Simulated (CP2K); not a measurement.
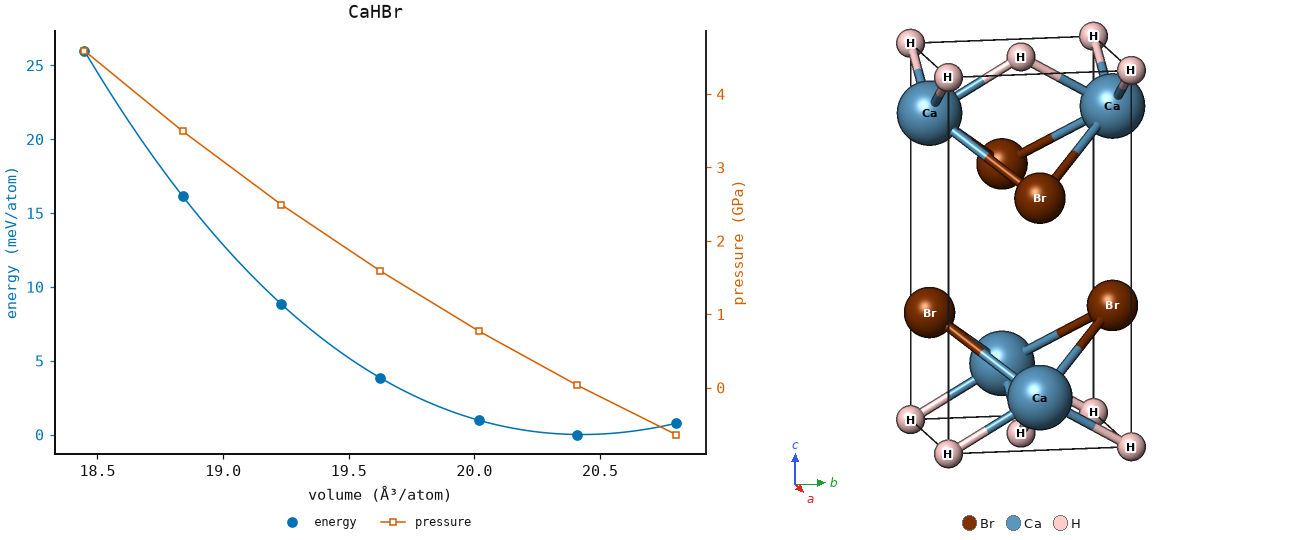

The picture above shows the energy and pressure against volume for CaHBr, space group P4/nmm (No. 129). The conventional cell is drawn beside the plot.

Structure:
```cif
data_structure
_symmetry_space_group_name_H-M 'P 1'
_symmetry_Int_Tables_number 1
_cell_length_a 3.8580
_cell_length_b 3.8580
_cell_length_c 7.9110
_cell_angle_alpha 90.000
_cell_angle_beta 90.000
_cell_angle_gamma 90.000
_cell_volume 117.75
loop_
_atom_site_label
_atom_site_type_symbol
_atom_site_fract_x
_atom_site_fract_y
_atom_site_fract_z
_atom_site_occupancy
Br1 Br 0.50000 0.00000 0.33000 1
Br2 Br 0.00000 0.50000 0.67000 1
Ca1 Ca 0.50000 0.00000 0.86000 1
Ca2 Ca 0.00000 0.50000 0.14000 1
H1 H 0.50000 0.50000 0.00000 1
H2 H 0.00000 0.00000 0.00000 1
```

Method: DFT in Gaussian orbitals with a plane-wave density, no spin polarisation; energies at scaled volumes of the given cell, shape and fractions fixed, counted from the fit's minimum, third-order Birch-Murnaghan fit (CP2K 2026.2). Level: PBE.

| setting | value |
| --- | --- |
| k mesh | 7×7×4 |
| occupations | Fermi–Dirac |
| smearing width | 0.05 eV |
| potentials | GTH PBE with UZH TZVP basis |
| density cutoff | 7483 eV |
| program settings | ngrids 4, basis sets Br TZVP-MOLOPT-PBE-GTH-q7, basis sets Ca TZVP-MOLOPT-PBE-GTH-q10, basis sets H TZVP-MOLOPT-PBE-GTH-q1, cutoff ry 550 Ry |

> What equilibrium volume and bulk modulus follow from the curve?

A third-order Birch–Murnaghan fit gives V0 = 20.43 Å³/atom, B0 = 36.5 GPa and B′ = 4.1.

> How does the pressure vary with volume?

It falls from 4.59 GPa at volume 18.45 Å³/atom to −0.64 GPa at 20.80 Å³/atom, and changes sign near 20.43 Å³/atom.

Note: shape and atomic fractions are frozen while scaling, which makes layered, chain and framework solids too stiff.

Time and hardware: the PBE equation of state behind this (6 atoms in its input) took 87 s of wall time on 3 threads of Intel Xeon 6975P-C (Granite Rapids). The host was shared with other jobs.
